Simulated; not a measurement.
# V_O (site 1) in ThTi2O6 (C2/m), charge −1, part 2 of 2

One charge state (−1) of a vacancy in ThTi2O6 (C2/m), run in a cell of 36 host atoms with 1 O taken out.

Plane-wave PAW DFT, r2SCAN; relaxation and single points of a defect supercell at fixed charge in a uniform background.

So far: The starting structure; Relaxing the atoms, r2SCAN.

## Step 2: Relaxing the atoms, r2SCAN (continued)

Level of this step: plane-wave PAW DFT, r2SCAN; relaxation of all atoms of a defect supercell at fixed charge in a uniform background.

The steps of the relaxation:

```csv
step,energy less that of the first step (eV),largest force component (eV/Å)
1,0.0000,1.3029
2,-0.5754,1.2038
3,-0.6996,0.8222
4,-0.8860,0.3421
5,-0.9140,0.1248
6,-0.9176,0.0341
7,-0.9184,0.0203
8,-0.9186,0.0065
```

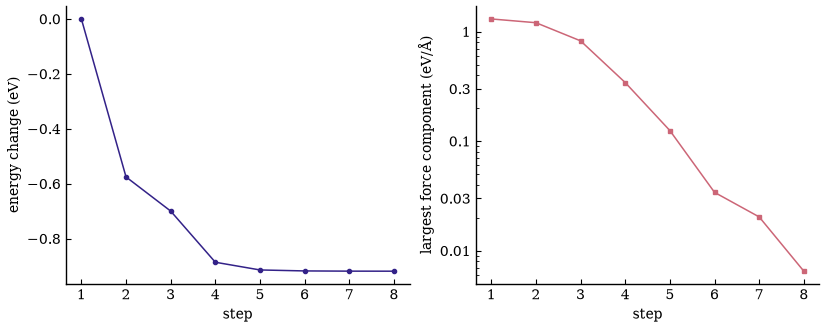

Energy and largest force along the relaxation.

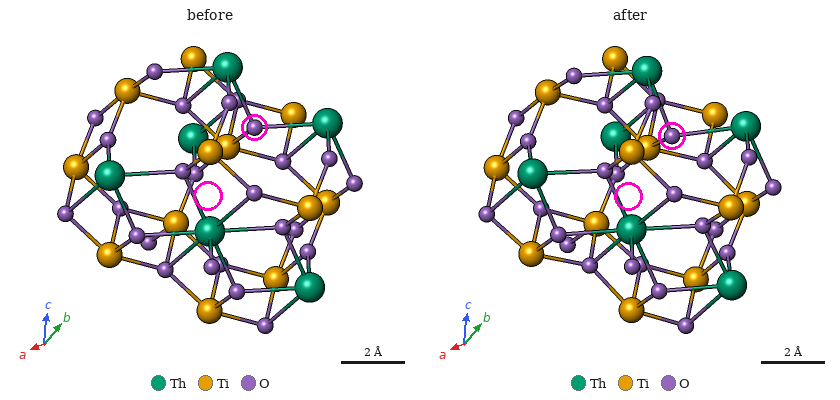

Before and after: the atoms that start within 5 Å of the centre. O22, which moves most, is ringed if it is among them. A ring with no atom in it marks the empty centre.

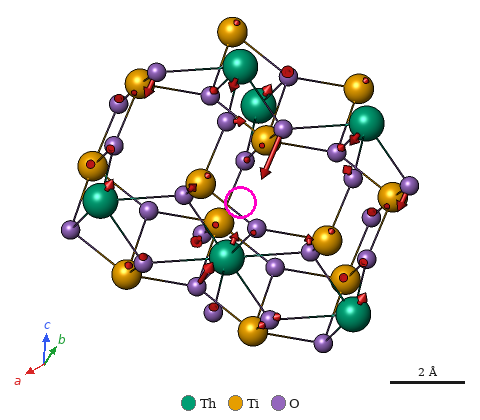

Displacements in the relaxation from the typed sites near the centre, exaggerated, the mean shift taken out; the longest in the cell stands for 0.29 Å. A ring marks the centre wherever it is empty.

The atoms that moved most (Å, from the sites as typed, ahead of the random displacement, the mean shift of all atoms taken out):

```csv
atom,dx,dy,dz,length
O22,-0.286,0.000,0.068,0.294
O14,0.160,0.000,0.125,0.204
O23,-0.128,0.000,0.018,0.130
O18,0.015,0.000,-0.127,0.127
O33,-0.081,0.000,-0.097,0.126
Th3,-0.095,-0.015,-0.034,0.102
Th2,-0.094,0.015,-0.034,0.101
O34,-0.087,0.000,-0.049,0.099
```

The relaxed structure:

```xyz
35
Lattice="-3.4296 3.8225 6.1591 6.4219 0.0000 6.1656 9.8515 3.8225 0.0065" Properties=species:S:1:pos:R:3 pbc="T T T"
Th    0.0871   -0.0052    0.0429
Th    4.8327    1.9206   -0.0304
Th    1.4025    1.8914    6.1283
Th    6.5061    3.8172    6.1342
Ti    4.6223    1.8931    3.7765
Ti    9.4967    3.8171    3.7194
Ti    6.0546    3.8174    9.8812
Ti   11.0444    5.7417    9.9422
Ti    1.8684    1.9100    2.4525
Ti    6.7518    3.8174    2.3983
Ti    3.3303    3.8173    8.5318
Ti    8.2904    5.7246    8.6180
O     0.1766    1.9088    3.7094
O     5.2242    3.8172    3.7911
O     1.6325    3.8173    9.8308
O     6.5985    5.7259    9.8746
O     6.2872    1.9054    2.4996
O    11.2263    3.8173    2.3803
O     7.7628    3.8172    8.6433
O    12.7096    5.7291    8.6660
O     5.2982    1.8835    5.5322
O     9.9032    3.8171    5.5577
O     0.2089    3.8176    5.5016
O     5.2982    5.7509    5.5322
O     3.6622    1.9685    1.9653
O     8.5582    3.8180    1.9615
O     5.1413    3.8176    8.0197
O    10.0843    5.6658    8.1309
O     2.8154    1.8999    4.2656
O     4.2674    3.8174   10.3485
O     9.2373    5.7350   10.4311
O     7.6371    1.9372    6.8076
O    12.4276    3.8176    6.7513
O     2.5703    3.8170    6.7928
O     7.6372    5.6974    6.8075
```

The largest force component ends at 0.0065 eV/Å, within the tolerance of 0.01 eV/Å. The energy fell by 0.92 eV, counted from the randomly displaced start.

Neighbours of the ideal centre at the end:

```csv
atom,distance (Å)
Ti6,1.847
Ti10,2.086
Th4,2.250
O26,2.429
O14,2.542
O22,2.543
O20,2.957
O17,2.964
```

## Step 3: Single point on the relaxed structure

Defect states can disperse in a cell of this size, so the energy is taken again at a 2×2×2 shifted mesh, on the relaxed structure. This run also reports how far each state near the gap is spread, and the spin density at the nuclei.

The sampling is now a 2×2×2 shifted mesh.

Contents of qm1_M1.point/input.yaml:

```yaml
crystal:
  checkpoint: "../qm1_M1.relax.run"
  host: checkpoint
total_charge: -1
basis:
  ecutwfc: 500
  xc_grid: 2
hamiltonian:
  xc: r2scan
kpoints:
  mp_grid: { grid: [2, 2, 2], shift: [0.5, 0.5, 0.5] }
magnetization:
  spin_polarized: true
  initial_magnetization: 1
  spin_locking: { lock_magnetization: hard }
scf:
  occupations: { method: fermi_dirac, width: 0.01 }
  max_iter: 60
output:
  forces: true
  eigenvalues: true
  charged_corrections:
    epsilon: [[5.55, 0.0, 0.29], [0.0, 5.68, 0.0], [0.29, 0.0, 5.39]]
    static_epsilon: [[24.63, 0.0, 6.23], [0.0, 40.56, 0.0], [6.23, 0.0, 27.9]]
    defect_position: [0.332127, 0.355804, 0.667873]
  eigenstates: { localisation: true }
  populations: true
  efg: {}
checkpoint:
  read: "../qm1_M1.relax.run"
  write: "../qm1_M1.point.run"
  compress: false
  write_wavefunctions: false
  write_every: 100000
```

The run is started by

```bash
$ dft run input.yaml --threads 4 --pin off --max-ram 7536MiB --backend cpu --events-out ev --progress --plain --runs-dir out
```

Numbers of over 12 decimals in the logs are rounded to 6 here.

What it wrote:

```text
[...]
crystal.checkpoint: the structure is that of <dir>, a `relax` run, at its step 8: its result, under r2scan at a charge of -1 e; 35 atoms read, 0 with a starting moment; crystal.structure_sha256 for this input is
Th: projections on atomic orbitals take those of the free atom [Xe 4f14 5d10] 5f0 6s2 6p6 6d2 7s2, of charge +0.00 (hamiltonian.pseudopotentials.projection_atoms); [...]
Th: output.efg is read without spin–orbit coupling, which moves field gradients at and beside such atoms by some per cent and up to a factor of two; PAW files take it under magnetization.noncollinear and magnetization.spin_orbit
[...]
Crystal: 35 atoms, lattice volume = 464.043 Å³
Basis set: ecut = 500 eV, 11805 PW (Γ), exchange–correlation on 120×144×160 points (8 copies of the dense FFT grid, shifted against one another)
Bands: 177, of which v1, the nominal top of the filled ones, is band 142 counted from 1 (141 counted from 0)
Symmetry: 1 space group operations
[...]
k-points: 4 of 8 (time reversal used)
[...]
Stability of the state it starts from, as read at its close in the collinear treatment: not read, because the mixer in use, unlike msr1, does not test its closes by its own steps (another_mixer); its run was given moments
Starting moments: Σ|m| = 1 μB on 35 of 35 sites; this step starts from the density that it was given
[...]
SCF iter  42: F=-86143.510399 eV  HF=-86143.510399 eV  |F-HF|=1.86e-9  |Δ(HF+E_count)|=   1.38e-8  Δρ=2.70e-7 (↑2.70e-7 ↓2.64e-7)  dr2=6.10e-10  dr2_τ=1.29e-11  dr2_m=1.01e-10  M=1.000 μB ∫|m|=1.450 μB  ethr=1.42e-12  ⟨swp⟩=4.9  Hψ=3794  notcnv=0
SCF 1 converged in 42 iterations: F = -86143.510399 eV  dr2 = 6.10e-10
[...]
at 5 of the mixer's solves, the last at iteration 21, it left a direction of its history that read negative out of its fit and stepped the other way along it
this state was not tested for a lower state beside it, because the mixer in use, unlike msr1, does not test its closes by its own steps (another_mixer; see scf.mixing.algorithm and scf.lower_state_search)
SCF converged after 42 iterations
Magnetization: 1.0000 μB (142.0000 up, 141.0000 down)
Absolute magnetization: 1.4791 μB (∫|ρ↑−ρ↓|, with the PAW one-centre terms)
[...]
Per-site moments (μB) at R_I (Å): [(0.00267379, 0.958954), (0.00105942, 0.954470), (0.000702799, 0.954415), [... 32 left out ...]
Free energy (F): -86143.510399 eV
[...]
Internal energy: -86143.506156 eV  (E = F + TS)
E sigma→0 (E₀):  -86143.508277 eV
Entropy (-TS):   -0.004243 eV (-0.121 meV/atom)
Fermi energy:    11.529715 (↑ 11.529715, ↓ 11.296936) eV
[...]
--- Forces (eV/Å), atoms counted from 1 ---
  atom   1  Th    -0.04515617     0.00172283     0.07583933
  atom   2  Th    -0.07951126     0.00238101    -0.04922498
  [... 1 atom left out ...]
  atom   4  Th    -0.20211881     0.00241432     0.00544548
  [... 1 atom left out ...]
  atom   6  Ti     0.17311896     0.00118035    -0.05907652
  [... 3 atoms left out ...]
  atom  10  Ti    -0.23094374     0.00138127     0.06236772
  [... 2 atoms left out ...]
  atom  13  O     -0.20902793    -0.16021210     0.01819595
  atom  14  O      0.18712836     0.00058516    -0.01477865
  [... 1 atom left out ...]
  atom  16  O     -0.20919299     0.15734604     0.01733164
  atom  17  O      0.28719198     0.04447370    -0.08852799
  [... 2 atoms left out ...]
  atom  20  O      0.28758471    -0.03967244    -0.08408066
  [... 1 atom left out ...]
  atom  22  O      0.15572883     0.00026948     0.02941125
  [... 3 atoms left out ...]
  atom  26  O     -0.28315566    -0.00089155    -0.03421158
  [... 9 atoms left out ...]
  max |Σ_I F_I| component: 1.79e-3 eV/Å
--- PAW observables at the nuclei: V_zz in 10²¹ V/m², potentials from the cell's mean, atoms counted from 1 ---
  [... 6 lines on atoms farther from the defect left out ...]
  atom   4  Th V_zz =   -59.451015   η = 0.6045   by run symmetry: allowed
            electrostatic potential = -20413.631397 V   contact ρ = 31061908.946845 e/Å³   contact ρ_s (e/Å³): all electrons +0.166477, valence +0.292960
  [... 2 lines on atoms farther from the defect left out ...]
  atom   6  Ti V_zz =    -7.945837   η = 0.3107   by run symmetry: allowed
[...]
atom  10  Ti V_zz =    -2.427143   η = 0.4586   by run symmetry: allowed
[...]
atom  13  O  V_zz =    +2.025404   η = 0.5332   by run symmetry: allowed
[...]
atom  14  O  V_zz =    -1.895093   η = 0.4031   by run symmetry: allowed
[...]
atom  16  O  V_zz =    +2.021155   η = 0.5348   by run symmetry: allowed
[...]
atom  17  O  V_zz =    +1.664351   η = 0.2311   by run symmetry: allowed
[...]
atom  20  O  V_zz =    +1.658175   η = 0.2240   by run symmetry: allowed
[...]
atom  22  O  V_zz =    +2.900437   η = 0.0946   by run symmetry: allowed
[...]
atom  26  O  V_zz =    -0.795361   η = 0.3526   by run symmetry: allowed
[...]
F Makov-Payne    = n/a  (the rows are of the electrons' constant alone; dft place-levels tells what screens the charge)
[...]
--- Band table (eV; the first three rows and the last of 8) ---
[...]
[... further k-points left out ...]
--- Löwdin populations: 35 sites ---
  site symbol       q [e]    m [muB]
     0     Th     10.8063     0.0064
     1     Th     10.8016     0.0029
  [... 1 atom left out ...]
     3     Th     10.9086     0.0094
  [... 1 atom left out ...]
     5     Ti     10.8679     0.0154
  [... 3 atoms left out ...]
     9     Ti     10.7299     0.0944
  [... 2 atoms left out ...]
    12      O      6.7451     0.0008
    13      O      6.7435    -0.0051
  [... 1 atom left out ...]
    15      O      6.7451    -0.0023
    16      O      6.7464    -0.0040
  [... 2 atoms left out ...]
    19      O      6.7463    -0.0074
  [... 1 atom left out ...]
    21      O      6.6294    -0.0005
  [... 3 atoms left out ...]
    25      O      6.6520    -0.0033
  [... 9 atoms left out ...]
  spilling = 0.003584 (of n_electrons = 283.000000)
```

Elapsed: 6.3 min, on 4 threads of Arm Neoverse V1, shared host; peak memory 2.8 GiB.

Under r2SCAN at a 2×2×2 shifted mesh the largest force component on this structure is 0.31 eV/Å, so it isn't at rest in these settings.

States next to the filling edge at the first k-point, on the run's own zero (eigenstates.tsv). The participation number counts the atoms that a state is spread over, of 35; bands count from 0.

```csv
spin,band,energy (eV),occupation,participation,largest share on,share
down,135,7.558,1.00,20.0,O17,0.11
down,136,7.608,1.00,22.3,O35,0.09
down,137,7.646,1.00,20.1,O32,0.09
down,138,7.694,1.00,23.2,O28,0.07
down,139,7.844,1.00,15.0,O21,0.12
down,140,10.811,1.00,4.4,Ti6,0.41
down,141,11.761,0.00,7.0,Ti10,0.23
down,142,11.856,0.00,4.3,Ti7,0.44
down,143,12.067,0.00,9.2,Ti11,0.18
down,144,12.086,0.00,9.3,Ti5,0.20
down,145,12.117,0.00,10.7,Ti7,0.17
up,136,7.609,1.00,22.6,O35,0.08
up,137,7.650,1.00,20.3,O32,0.09
up,138,7.697,1.00,23.0,O28,0.07
up,139,7.841,1.00,15.6,O21,0.11
up,140,10.798,1.00,4.6,Ti6,0.40
up,141,11.502,0.94,10.1,Ti9,0.16
up,142,11.549,0.12,8.4,Ti11,0.24
up,143,11.769,0.00,4.5,Ti7,0.43
up,144,11.875,0.00,8.0,Ti5,0.21
up,145,11.929,0.00,8.2,Ti5,0.22
up,146,12.012,0.00,10.7,Ti7,0.17
```

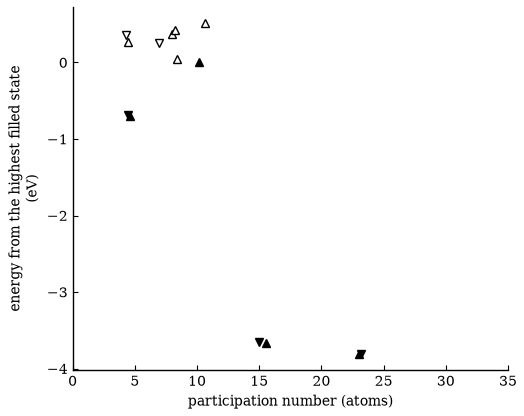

States next to the filling edge at the first k-point: energy against spread. Filled marks are occupied, open marks empty; triangles up and down are the spins.

Löwdin populations of the atoms near the centre, and their excess over far atoms of the same element, which can also hold differences between inequivalent host sites (the log counts sites from 0):

```csv
atom,distance from the centre (Å),electrons,excess
Ti6,1.85,10.868,0.255
Ti10,2.09,10.730,0.117
Th4,2.25,10.909,0.105
O26,2.43,6.652,-0.008
O14,2.54,6.744,0.084
O22,2.54,6.629,-0.031
O20,2.96,6.746,0.086
O17,2.96,6.746,0.086
```

The largest moments in the atoms' spheres: Ti9 0.16, Ti12 0.16, Ti5 0.11, Ti8 0.11, Ti11 0.07, Ti10 0.06 μB.

Contact couplings A = (2/3) μ0 ge μB gN μN ρs / (2S h), for each element's most abundant magnetic isotope:

```csv
atom,isotope,distance from the centre (Å),contact spin density (e/Å³),A (MHz)
Ti9,47Ti,4.77,-0.246,9.2
Ti12,47Ti,4.78,-0.242,9.1
Ti5,47Ti,3.68,-0.178,6.7
Ti8,47Ti,3.68,-0.171,6.4
Ti11,47Ti,4.36,-0.110,4.1
Th4,229Th,2.25,0.166,3.6
O18,17O,3.97,-0.0376,3.4
Ti10,47Ti,2.09,-0.0845,3.2
Th1,229Th,4.46,-0.127,-2.7
O25,17O,4.91,-0.0278,2.5
```

## Step 4: Results

```yaml
charge: −1
total_moment: 1.00 μB, locked in the input
energy_gained_in_the_first_finished_relaxation_of_this_state_as_set_up: 0.92 eV, from the randomly displaced start
largest_displacement_from_the_ideal_sites: 0.29 Å
atoms_nearest_to_the_centre: Ti 1.85, Ti 2.09, Th 2.25, O 2.43, O 2.54, O 2.54 Å
states_at_the_filling_edge: filled in part
largest_moment_in_an_atom_s_sphere: 0.16 μB on Ti9; 1 other comes within a tenth of that
```

At charge −1 the cell relaxes by 0.92 eV from its start (a figure that depends in part on that start) in its first finished relaxation; after the last one (r2SCAN) atoms stand up to 0.29 Å from the ideal sites. The energy fell by 0.919 eV from the randomly displaced start; against the sites as typed, O22 ends farthest off, by 0.29 Å, once the mean shift is taken out. Under r2SCAN at a 2×2×2 shifted mesh, some levels at the filling edge are filled in part, under a smearing of 0.01 eV. Keep in mind: the images are only 7.6 Å apart; r2SCAN makes the gap too small and tends to spread out bound carriers; spin–orbit coupling, which can matter with heavy atoms, is left out; force components of up to 0.31 eV/Å remain in a run at the final settings.

[Logs are printed without paths, hosts, clocks, repeated set-up lines and the standing remarks that a program may print on its own settings, such as how far it seeks lower states.]

[Hosts, paths, dates, database ids (printed as entryN), source tags and the programs' standing remarks are cut or masked in the printed files.]

[A defect's name tells the site on which it was built; relaxed atoms can leave that site.]

[For some hosts the program warned that the k-mesh of the response run may be too coarse for force constants and the static dielectric constant; such warnings are not shown here.]
